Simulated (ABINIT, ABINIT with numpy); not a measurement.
# BeTe: electron–phonon self-energy of the band edges in ABINIT, part 2 of 3

How far do phonons shift the band edges of BeTe, and how fast does the sum over wavevectors converge?

ABINIT 10.8.3; DFT LDA, scalar-relativistic, plane waves, PseudoDojo norm-conserving pseudopotentials.

So far. Step 4 (Linear response on the coarse mesh): The principal values of the ε∞ are 7.54, 7.81 and 7.81. Step 7 (Self-energy, k-mesh 6×6×4, fine mesh 6×6×4): On the mass shell the zero-point shift moves by +19 meV from the mesh before. The relaxed cell has a = 3.915, c = 6.463 Å (conventional setting).

## (8) Self-energy, k-mesh 9×9×6, fine mesh 9×9×6

A denser mesh for the sum, with the potentials interpolated from the coarse one.

Input file eph_q9.abi:

```
# electron-phonon self-energy
optdriver 7
eph_task 4
getddb_filepath "merged_DDB"
getdvdb_filepath "merged_DVDB"
getwfk_filepath "nscf9_30o_WFK"
getpot_filepath "gso_POT"
ddb_ngqpt 3 3 2
eph_ngqpt_fine 9 9 6
eph_stern 1
eph_intmeth 1
zcut 0.01 eV
tmesh 0.0 100.0 9
gw_qprange 0
symsigma 1
eph_frohl_ntheta 12
nfreqsp 241
freqspmax 2.4 eV
prtphdos 0
mixprec 1
boxcutmin 1.1
tolwfr 1.0d-14

# basis, mesh and filling
ecut 44.0
ngkpt 9 9 6
nshiftk 1
shiftk 0.0 0.0 0.0
istwfk *1
occopt 1
nband 30
nstep 100
diemac 9.0
prtebands 0
prtgsr 0

# cell and atoms
acell 3*1.0 Angstrom
rprim 
    3.915070707 0.0 0.0
    -1.957535356 3.390550689 0.0
    0.0 0.0 6.463300441
ntypat 2
znucl 4 52
natom 4
typat 1 1 2 2
xred 
    0.6666666667 0.3333333333 0.500724133
    0.3333333333 0.6666666667 0.000724133
    0.6666666667 0.3333333333 0.874276867
    0.3333333333 0.6666666667 0.374276867
pp_dirpath "./pseudo"
pseudos "Be.upf, Te.upf"
```

Command:

```
$ OMP_NUM_THREADS=1 mpirun -n 8 abinit eph_q9.abi > eph_q9.log
```

Numbers of over 12 decimals in the logs are rounded to 6 here.

The log of the run:

```text
- input  file    -> eph_q9.abi
- output file    -> eph_q9.abo
- root for input  files -> eph_q9i
- root for output files -> eph_q9o

 Symmetries : space group P6_3 m c (#186); Bravais hP (primitive hexag.)
================================================================================
 Values of the parameters that define the memory need of the present run
     intxc =       0    ionmov =       0      iscf =       7    lmnmax =       6
     lnmax =       6     mgfft =      45  mpssoang =       3    mqgrid =    3648
[...]
typat      1  1  2  2
           xangst      1.9575353527E+00  1.1301835630E+00  3.2363305096E+00
[...]
xcart      3.6992056983E+00  2.1357374061E+00  6.1157783161E+00
[...]
xred      6.6666666667E-01  3.3333333333E-01  5.0072413300E-01
[...]
6.6666666667E-01  3.3333333333E-01  8.7427686700E-01
                       3.3333333333E-01  6.6666666667E-01  3.7427686700E-01
             zcut      3.67493222E-04 Hartree
            znucl        4.00000   52.00000

================================================================================
```

The job ended after 38 s (8 MPI ranks of Arm Neoverse V2, shared host; peak memory 0.2 GiB; 5 min of CPU time).

Bands 1 to 20 are filled; E_QP and Z are left blank where the level sits near a pole and the linearised equation fails. Self energy, by row:

| T (K) | k1 | k2 | k3 | band | E_KS (eV) | E_QP (eV) | E_QP - E_KS (eV) | Re Sigma(E_KS) (eV) | Im Sigma(E_KS) (eV) | Z | Fan-Migdal (eV) | Debye-Waller (eV) |
| --- | --- | --- | --- | --- | --- | --- | --- | --- | --- | --- | --- | --- |
| 0 | 0 | 0 | 0 | 19 | 4.488 | 4.519 | 0.03 | 0.032 | -0.001 | 0.936 | 0.003 | 0.029 |
| 0 | 0 | 0 | 0 | 20 | 4.488 | 4.519 | 0.03 | 0.032 | -0.001 | 0.936 | 0.003 | 0.029 |
| 0 | 0 | 0 | 0 | 21 | 7.341 | 7.298 | -0.042 | -0.07 | -0.008 | 0.601 | -1.489 | 1.418 |
| 300 | 0 | 0 | 0 | 19 | 4.488 | 4.547 | 0.058 | 0.067 | -0.001 | 0.872 | -0.218 | 0.285 |
| 300 | 0 | 0 | 0 | 20 | 4.488 | 4.547 | 0.058 | 0.067 | -0.001 | 0.872 | -0.218 | 0.285 |
| 300 | 0 | 0 | 0 | 21 | 7.341 | - | - | -0.229 | -0.026 | - | -3.862 | 3.633 |
| 600 | 0 | 0 | 0 | 19 | 4.488 | 4.581 | 0.092 | 0.118 | -0.003 | 0.778 | -0.463 | 0.581 |
| 600 | 0 | 0 | 0 | 20 | 4.488 | 4.581 | 0.092 | 0.118 | -0.003 | 0.778 | -0.463 | 0.581 |
| 600 | 0 | 0 | 0 | 21 | 7.341 | - | - | -0.435 | -0.054 | - | -7.157 | 6.721 |
| 0 | 0.3333 | 0.3333 | 0 | 20 | 1.387 | 1.385 | -0.002 | -0.004 | -0.019 | 0.565 | 0.004 | -0.008 |
| 0 | 0.3333 | 0.3333 | 0 | 21 | 6.573 | 6.517 | -0.056 | -0.062 | -0.001 | 0.915 | -0.262 | 0.201 |
| 300 | 0.3333 | 0.3333 | 0 | 20 | 1.387 | - | - | -0.013 | -0.046 | - | -0.133 | 0.121 |
| 300 | 0.3333 | 0.3333 | 0 | 21 | 6.573 | 6.478 | -0.095 | -0.111 | -0.003 | 0.854 | -1.282 | 1.171 |
| 600 | 0.3333 | 0.3333 | 0 | 20 | 1.387 | - | - | -0.028 | -0.084 | - | -0.288 | 0.259 |
| 600 | 0.3333 | 0.3333 | 0 | 21 | 6.573 | 6.421 | -0.152 | -0.191 | -0.008 | 0.793 | -2.529 | 2.338 |

Non-adiabatic Allen-Heine-Cardona theory, fixed cell. The shift of the fundamental gap, on the mass shell by temperature:

| temperature (K) | shift of the fundamental gap, on the mass shell (meV) |
| --- | --- |
| 0 | -94 |
| 100 | -109 |
| 200 | -140 |
| 300 | -178 |
| 400 | -221 |
| 500 | -265 |
| 600 | -309 |
| 700 | -356 |
| 800 | -402 |

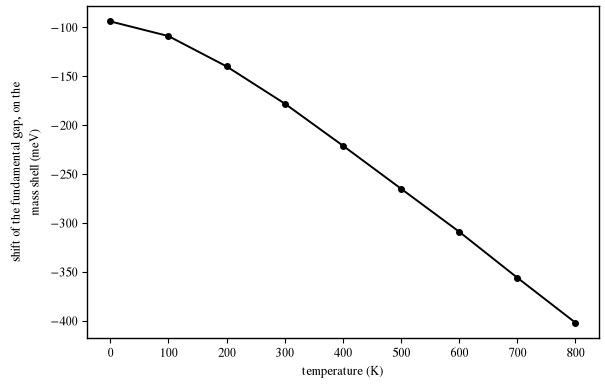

Shift of the fundamental gap, on the mass shell against temperature.

On the mass shell the zero-point shift moves by +7 meV from the mesh before.

## (9) Self-energy, k-mesh 12×12×8, fine mesh 12×12×8

A denser mesh for the sum, with the potentials interpolated from the coarse one.

eph_q12.abi, as its differences from eph_q9.abi of step 8:

```diff
@@ -5,6 +5,6 @@
 getdvdb_filepath "merged_DVDB"
-getwfk_filepath "nscf9_30o_WFK"
+getwfk_filepath "nscf12_30o_WFK"
 getpot_filepath "gso_POT"
 ddb_ngqpt 3 3 2
-eph_ngqpt_fine 9 9 6
+eph_ngqpt_fine 12 12 8
 eph_stern 1
@@ -25,3 +25,3 @@
 ecut 44.0
-ngkpt 9 9 6
+ngkpt 12 12 8
 nshiftk 1
```

Command:

```
$ OMP_NUM_THREADS=1 mpirun -n 8 abinit eph_q12.abi > eph_q12.log
```

The log of the run:

```text
- input  file    -> eph_q12.abi
- output file    -> eph_q12.abo
- root for input  files -> eph_q12i
- root for output files -> eph_q12o

 Symmetries : space group P6_3 m c (#186); Bravais hP (primitive hexag.)
================================================================================
 Values of the parameters that define the memory need of the present run
     intxc =       0    ionmov =       0      iscf =       7    lmnmax =       6
     lnmax =       6     mgfft =      45  mpssoang =       3    mqgrid =    3648
[...]
typat      1  1  2  2
           xangst      1.9575353527E+00  1.1301835630E+00  3.2363305096E+00
[...]
xcart      3.6992056983E+00  2.1357374061E+00  6.1157783161E+00
[...]
xred      6.6666666667E-01  3.3333333333E-01  5.0072413300E-01
[...]
6.6666666667E-01  3.3333333333E-01  8.7427686700E-01
                       3.3333333333E-01  6.6666666667E-01  3.7427686700E-01
             zcut      3.67493222E-04 Hartree
            znucl        4.00000   52.00000

================================================================================
```

It took 71 s on 8 MPI ranks; peak memory 0.29 GiB; 9.4 min of CPU time.

Bands 1 to 20 are filled; E_QP and Z are left blank where the level sits near a pole and the linearised equation fails. Self energy, by row:

| T (K) | k1 | k2 | k3 | band | E_KS (eV) | E_QP (eV) | E_QP - E_KS (eV) | Re Sigma(E_KS) (eV) | Im Sigma(E_KS) (eV) | Z | Fan-Migdal (eV) | Debye-Waller (eV) |
| --- | --- | --- | --- | --- | --- | --- | --- | --- | --- | --- | --- | --- |
| 0 | 0 | 0 | 0 | 19 | 4.488 | 4.518 | 0.029 | 0.031 | -0.001 | 0.937 | 0.002 | 0.029 |
| 0 | 0 | 0 | 0 | 20 | 4.488 | 4.518 | 0.029 | 0.031 | -0.001 | 0.937 | 0.002 | 0.029 |
| 0 | 0 | 0 | 0 | 21 | 7.341 | - | - | -0.081 | -0.03 | - | -1.502 | 1.42 |
| 300 | 0 | 0 | 0 | 19 | 4.488 | 4.549 | 0.061 | 0.069 | -0.003 | 0.886 | -0.222 | 0.291 |
| 300 | 0 | 0 | 0 | 20 | 4.488 | 4.549 | 0.061 | 0.069 | -0.003 | 0.886 | -0.222 | 0.291 |
| 300 | 0 | 0 | 0 | 21 | 7.341 | 7.234 | -0.107 | -0.206 | -0.088 | 0.516 | -3.895 | 3.688 |
| 600 | 0 | 0 | 0 | 19 | 4.488 | 4.596 | 0.107 | 0.125 | -0.008 | 0.863 | -0.468 | 0.593 |
| 600 | 0 | 0 | 0 | 20 | 4.488 | 4.596 | 0.107 | 0.125 | -0.008 | 0.863 | -0.468 | 0.593 |
| 600 | 0 | 0 | 0 | 21 | 7.341 | - | - | -0.376 | -0.165 | - | -7.208 | 6.832 |
| 0 | 0.3333 | 0.3333 | 0 | 20 | 1.387 | - | - | 0 | -0.036 | - | 0.008 | -0.007 |
| 0 | 0.3333 | 0.3333 | 0 | 21 | 6.573 | 6.518 | -0.055 | -0.06 | -0.001 | 0.923 | -0.261 | 0.202 |
| 300 | 0.3333 | 0.3333 | 0 | 20 | 1.387 | - | - | 0.008 | -0.064 | - | -0.116 | 0.123 |
| 300 | 0.3333 | 0.3333 | 0 | 21 | 6.573 | 6.479 | -0.094 | -0.111 | -0.002 | 0.849 | -1.306 | 1.195 |
| 600 | 0.3333 | 0.3333 | 0 | 20 | 1.387 | - | - | 0.007 | -0.114 | - | -0.258 | 0.265 |
| 600 | 0.3333 | 0.3333 | 0 | 21 | 6.573 | 6.424 | -0.148 | -0.195 | -0.006 | 0.761 | -2.579 | 2.384 |

Non-adiabatic Allen-Heine-Cardona theory, fixed cell. Table of shift of the fundamental gap, on the mass shell by temperature:

| temperature (K) | shift of the fundamental gap, on the mass shell (meV) |
| --- | --- |
| 0 | -91 |
| 100 | -107 |
| 200 | -139 |
| 300 | -180 |
| 400 | -225 |
| 500 | -271 |
| 600 | -320 |
| 700 | -369 |
| 800 | -419 |

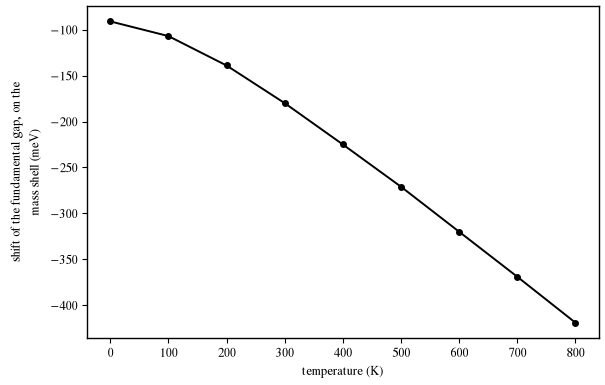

Shift of the fundamental gap, on the mass shell against temperature.

On the mass shell the zero-point shift moves by +3 meV from the mesh before.

## (10) Bands for the sum, k-mesh 18×18×12

The geometry of step 5 again, with the k-mesh changed.

Input file nscf18_30.abi:

```
# bands on the mesh of the sum
iscf -2
getden_filepath "gso_DEN"
tolwfr 1.0d-16
nbdbuf 4
prtwf 1

# basis, mesh and filling
ecut 44.0
ngkpt 18 18 12
nshiftk 1
shiftk 0.0 0.0 0.0
istwfk *1
occopt 1
nband 34
nstep 100
diemac 9.0
prtebands 0
prtgsr 0

# cell and atoms
acell 3*1.0 Angstrom
rprim 
    3.915070707 0.0 0.0
    -1.957535356 3.390550689 0.0
    0.0 0.0 6.463300441
ntypat 2
znucl 4 52
natom 4
typat 1 1 2 2
xred 
    0.6666666667 0.3333333333 0.500724133
    0.3333333333 0.6666666667 0.000724133
    0.6666666667 0.3333333333 0.874276867
    0.3333333333 0.6666666667 0.374276867
pp_dirpath "./pseudo"
pseudos "Be.upf, Te.upf"
```

The mesh is denser.

Command:

```
$ OMP_NUM_THREADS=1 mpirun -n 8 abinit nscf18_30.abi > nscf18_30.log
```

The log of the run:

```text
- input  file    -> nscf18_30.abi
- output file    -> nscf18_30.abo
- root for input  files -> nscf18_30i
- root for output files -> nscf18_30o

 Symmetries : space group P6_3 m c (#186); Bravais hP (primitive hexag.)
================================================================================
 Values of the parameters that define the memory need of the present run
     intxc =       0    ionmov =       0      iscf =      -2    lmnmax =       6
     lnmax =       6     mgfft =      75  mpssoang =       3    mqgrid =    3648
[...]
[...]
                       outvars : Printing only first  50 k-points.
           xangst      1.9575353527E+00  1.1301835630E+00  3.2363305096E+00
[...]
xcart      3.6992056983E+00  2.1357374061E+00  6.1157783161E+00
[...]
xred      6.6666666667E-01  3.3333333333E-01  5.0072413300E-01
[...]
6.6666666667E-01  3.3333333333E-01  8.7427686700E-01
                       3.3333333333E-01  6.6666666667E-01  3.7427686700E-01
            znucl        4.00000   52.00000

================================================================================
```

Elapsed: 3.1 min, on 8 MPI ranks; peak memory 0.22 GiB.

## (11) The electron–phonon self-energy, k-mesh 18×18×12, fine mesh 18×18×12

A denser mesh for the sum, with the potentials interpolated from the coarse one.

eph_q18.abi, as its differences from eph_q12.abi of step 9:

```diff
@@ -5,6 +5,6 @@
 getdvdb_filepath "merged_DVDB"
-getwfk_filepath "nscf12_30o_WFK"
+getwfk_filepath "nscf18_30o_WFK"
 getpot_filepath "gso_POT"
 ddb_ngqpt 3 3 2
-eph_ngqpt_fine 12 12 8
+eph_ngqpt_fine 18 18 12
 eph_stern 1
@@ -25,3 +25,3 @@
 ecut 44.0
-ngkpt 12 12 8
+ngkpt 18 18 12
 nshiftk 1
```

Command:

```
$ OMP_NUM_THREADS=1 mpirun -n 8 abinit eph_q18.abi > eph_q18.log
```

The log of the run:

```text
- input  file    -> eph_q18.abi
- output file    -> eph_q18.abo
- root for input  files -> eph_q18i
- root for output files -> eph_q18o

 Symmetries : space group P6_3 m c (#186); Bravais hP (primitive hexag.)
================================================================================
 Values of the parameters that define the memory need of the present run
     intxc =       0    ionmov =       0      iscf =       7    lmnmax =       6
     lnmax =       6     mgfft =      45  mpssoang =       3    mqgrid =    3648
[...]
typat      1  1  2  2
           xangst      1.9575353527E+00  1.1301835630E+00  3.2363305096E+00
[...]
xcart      3.6992056983E+00  2.1357374061E+00  6.1157783161E+00
[...]
xred      6.6666666667E-01  3.3333333333E-01  5.0072413300E-01
[...]
6.6666666667E-01  3.3333333333E-01  8.7427686700E-01
                       3.3333333333E-01  6.6666666667E-01  3.7427686700E-01
             zcut      3.67493222E-04 Hartree
            znucl        4.00000   52.00000

================================================================================
```

It took 3.5 min on 8 MPI ranks; peak memory 0.6 GiB.

Bands 1 to 20 are filled; E_QP and Z are left blank where the level sits near a pole and the linearised equation fails. Self energy, by row:

| T (K) | k1 | k2 | k3 | band | E_KS (eV) | E_QP (eV) | E_QP - E_KS (eV) | Re Sigma(E_KS) (eV) | Im Sigma(E_KS) (eV) | Z | Fan-Migdal (eV) | Debye-Waller (eV) |
| --- | --- | --- | --- | --- | --- | --- | --- | --- | --- | --- | --- | --- |
| 0 | 0 | 0 | 0 | 19 | 4.488 | 4.517 | 0.029 | 0.031 | -0.001 | 0.93 | 0.001 | 0.029 |
| 0 | 0 | 0 | 0 | 20 | 4.488 | 4.517 | 0.029 | 0.031 | -0.001 | 0.93 | 0.001 | 0.029 |
| 0 | 0 | 0 | 0 | 21 | 7.341 | 7.28 | -0.06 | -0.074 | -0.02 | 0.815 | -1.496 | 1.422 |
| 300 | 0 | 0 | 0 | 19 | 4.488 | 4.544 | 0.056 | 0.069 | -0.003 | 0.812 | -0.228 | 0.297 |
| 300 | 0 | 0 | 0 | 20 | 4.488 | 4.544 | 0.056 | 0.069 | -0.003 | 0.812 | -0.228 | 0.297 |
| 300 | 0 | 0 | 0 | 21 | 7.341 | 7.202 | -0.139 | -0.217 | -0.073 | 0.641 | -3.962 | 3.745 |
| 600 | 0 | 0 | 0 | 19 | 4.488 | 4.57 | 0.081 | 0.123 | -0.007 | 0.663 | -0.482 | 0.605 |
| 600 | 0 | 0 | 0 | 20 | 4.488 | 4.57 | 0.081 | 0.123 | -0.007 | 0.663 | -0.482 | 0.605 |
| 600 | 0 | 0 | 0 | 21 | 7.341 | - | - | -0.406 | -0.142 | - | -7.353 | 6.947 |
| 0 | 0.3333 | 0.3333 | 0 | 20 | 1.387 | - | - | -0.025 | -0.035 | - | -0.017 | -0.007 |
| 0 | 0.3333 | 0.3333 | 0 | 21 | 6.573 | 6.518 | -0.054 | -0.059 | -0.001 | 0.923 | -0.261 | 0.202 |
| 300 | 0.3333 | 0.3333 | 0 | 20 | 1.387 | 1.354 | -0.032 | -0.044 | -0.065 | 0.738 | -0.17 | 0.127 |
| 300 | 0.3333 | 0.3333 | 0 | 21 | 6.573 | 6.48 | -0.092 | -0.111 | -0.003 | 0.831 | -1.33 | 1.218 |
| 600 | 0.3333 | 0.3333 | 0 | 20 | 1.387 | - | - | -0.074 | -0.111 | - | -0.346 | 0.271 |
| 600 | 0.3333 | 0.3333 | 0 | 21 | 6.573 | 6.434 | -0.139 | -0.197 | -0.006 | 0.703 | -2.629 | 2.432 |

Non-adiabatic Allen-Heine-Cardona theory, fixed cell. The shift of the fundamental gap, on the mass shell by temperature:

| temperature (K) | shift of the fundamental gap, on the mass shell (meV) |
| --- | --- |
| 0 | -90 |
| 100 | -107 |
| 200 | -139 |
| 300 | -180 |
| 400 | -225 |
| 500 | -272 |
| 600 | -320 |
| 700 | -369 |
| 800 | -419 |

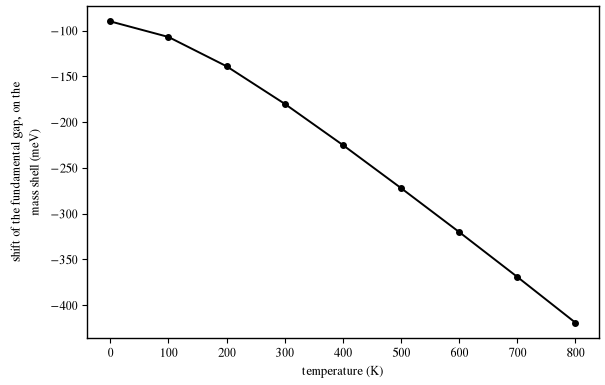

Shift of the fundamental gap, on the mass shell, plotted against temperature.

On the mass shell the zero-point shift moves by +1 meV from the mesh before.

## (12) Self-energy on 18×18×12, no Fröhlich term, k-mesh 18×18×12, fine mesh 18×18×12

eph_q18-nofrohl.abi, as its differences from eph_q18.abi of step 11:

```diff
@@ -15,3 +15,3 @@
 symsigma 1
-eph_frohl_ntheta 12
+eph_frohl_ntheta 0
 nfreqsp 241
```

Command:

```
$ OMP_NUM_THREADS=1 mpirun -n 8 abinit eph_q18-nofrohl.abi > eph_q18-nofrohl.log
```

The log of the run:

```text
- input  file    -> eph_q18-nofrohl.abi
- output file    -> eph_q18-nofrohl.abo
- root for input  files -> eph_q18-nofrohli
- root for output files -> eph_q18-nofrohlo

 Symmetries : space group P6_3 m c (#186); Bravais hP (primitive hexag.)
================================================================================
 Values of the parameters that define the memory need of the present run
     intxc =       0    ionmov =       0      iscf =       7    lmnmax =       6
     lnmax =       6     mgfft =      45  mpssoang =       3    mqgrid =    3648
[...]
typat      1  1  2  2
           xangst      1.9575353527E+00  1.1301835630E+00  3.2363305096E+00
[...]
xcart      3.6992056983E+00  2.1357374061E+00  6.1157783161E+00
[...]
xred      6.6666666667E-01  3.3333333333E-01  5.0072413300E-01
[...]
6.6666666667E-01  3.3333333333E-01  8.7427686700E-01
                       3.3333333333E-01  6.6666666667E-01  3.7427686700E-01
             zcut      3.67493222E-04 Hartree
            znucl        4.00000   52.00000

================================================================================
```

Elapsed: 3.4 min, on 8 MPI ranks; peak memory 0.6 GiB.

Numbers from this step:

```yaml
zero_point_shift_linearised: -77 meV
zero_point_shift_on_the_mass_shell: -84 meV
valence_shift: 28 meV, on the mass shell, 0 K
conduction_shift: -56 meV, on the mass shell, 0 K
gap_shift_at_300_k: -173 meV
```

Bands 1 to 20 are filled; E_QP and Z are left blank where the level sits near a pole and the linearised equation fails. Self energy, by row:

| T (K) | k1 | k2 | k3 | band | E_KS (eV) | E_QP (eV) | E_QP - E_KS (eV) | Re Sigma(E_KS) (eV) | Im Sigma(E_KS) (eV) | Z | Fan-Migdal (eV) | Debye-Waller (eV) |
| --- | --- | --- | --- | --- | --- | --- | --- | --- | --- | --- | --- | --- |
| 0 | 0 | 0 | 0 | 19 | 4.488 | 4.514 | 0.026 | 0.028 | -0.001 | 0.93 | -0.002 | 0.029 |
| 0 | 0 | 0 | 0 | 20 | 4.488 | 4.514 | 0.026 | 0.028 | -0.001 | 0.93 | -0.002 | 0.029 |
| 0 | 0 | 0 | 0 | 21 | 7.341 | 7.283 | -0.057 | -0.071 | -0.02 | 0.815 | -1.492 | 1.422 |
| 300 | 0 | 0 | 0 | 19 | 4.488 | 4.541 | 0.053 | 0.065 | -0.003 | 0.812 | -0.231 | 0.297 |
| 300 | 0 | 0 | 0 | 20 | 4.488 | 4.541 | 0.053 | 0.065 | -0.003 | 0.812 | -0.231 | 0.297 |
| 300 | 0 | 0 | 0 | 21 | 7.341 | 7.204 | -0.137 | -0.213 | -0.073 | 0.641 | -3.959 | 3.745 |
| 600 | 0 | 0 | 0 | 19 | 4.488 | 4.568 | 0.079 | 0.119 | -0.007 | 0.663 | -0.485 | 0.605 |
| 600 | 0 | 0 | 0 | 20 | 4.488 | 4.568 | 0.079 | 0.119 | -0.007 | 0.663 | -0.485 | 0.605 |
| 600 | 0 | 0 | 0 | 21 | 7.341 | - | - | -0.403 | -0.142 | - | -7.349 | 6.947 |
| 0 | 0.3333 | 0.3333 | 0 | 20 | 1.387 | - | - | -0.028 | -0.035 | - | -0.021 | -0.007 |
| 0 | 0.3333 | 0.3333 | 0 | 21 | 6.573 | 6.522 | -0.051 | -0.056 | -0.001 | 0.923 | -0.258 | 0.202 |
| 300 | 0.3333 | 0.3333 | 0 | 20 | 1.387 | 1.352 | -0.035 | -0.047 | -0.065 | 0.738 | -0.174 | 0.127 |
| 300 | 0.3333 | 0.3333 | 0 | 21 | 6.573 | 6.483 | -0.09 | -0.108 | -0.003 | 0.831 | -1.326 | 1.218 |
| 600 | 0.3333 | 0.3333 | 0 | 20 | 1.387 | - | - | -0.078 | -0.111 | - | -0.349 | 0.271 |
| 600 | 0.3333 | 0.3333 | 0 | 21 | 6.573 | 6.437 | -0.136 | -0.194 | -0.006 | 0.703 | -2.626 | 2.432 |

Non-adiabatic Allen-Heine-Cardona theory, fixed cell. Table of shift of the fundamental gap, on the mass shell by temperature:

| temperature (K) | shift of the fundamental gap, on the mass shell (meV) |
| --- | --- |
| 0 | -84 |
| 100 | -99 |
| 200 | -132 |
| 300 | -173 |
| 400 | -218 |
| 500 | -265 |
| 600 | -313 |
| 700 | -363 |
| 800 | -412 |

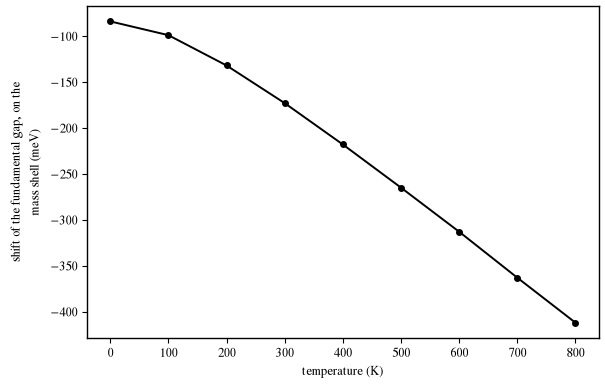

Shift of the fundamental gap, on the mass shell, plotted against temperature.

This run: without the analytic Froehlich term at the zone centre.

The two runs compared:

| quantity | this run | reference run on the same mesh | difference |
| --- | --- | --- | --- |
| zero-point shift on the mass shell (meV) | -84 | -90 | 6 |
| valence shift (meV, on the mass shell, 0 K) | 28 | 31 | -3 |
| conduction shift (meV, on the mass shell, 0 K) | -56 | -59 | 3 |
| gap shift at 300 K (meV) | -173 | -180 | 7 |

The two runs differ clearly in the valence shift: 28 meV, on the mass shell, 0 K against 31 meV, on the mass shell, 0 K.

## (13) Convergence with the mesh

This step: DFT LDA, scalar-relativistic, plane waves, PseudoDojo norm-conserving pseudopotentials (ABINIT with numpy post-processing).

Hardware: a CPU of Arm Neoverse V2, shared host.

Fundamental gap on each mesh; potentials interpolated from the coarse mesh. Series, by row:

| mesh of the sum | Kohn-Sham gap (eV) | zero-point shift, linearised quasiparticle equation (meV) | zero-point shift on the mass shell (meV) | the same without the Froehlich term at the zone centre (meV) | shift at 300 K on the mass shell (meV) | CPU time with the phonons (s) |
| --- | --- | --- | --- | --- | --- | --- |
| 3x3x2 | 2.085 | -82 | -120 | -123 | -153 | 16905 |
| 6x6x4 | 2.085 | -89 | -101 | -86 | -180 | 17074 |
| 9x9x6 | 2.085 | -86 | -94 | -81 | -178 | 17385 |
| 12x12x8 | 2.085 | -84 | -91 | -82 | -180 | 17900 |
| 18x18x12 | 2.085 | -83 | -90 | -84 | -180 | 19946 |

(Part 2 of 3 ends here.)

[Launcher and loader lines and one remark on files are left out of these logs.]

[Logs are printed without paths, hosts, clocks, repeated set-up lines and the standing remarks that a program may print on its own settings, such as how far it seeks lower states.]

[Hosts, paths, dates, database ids (printed as entryN), source tags and the programs' standing remarks are cut or masked in the printed files.]
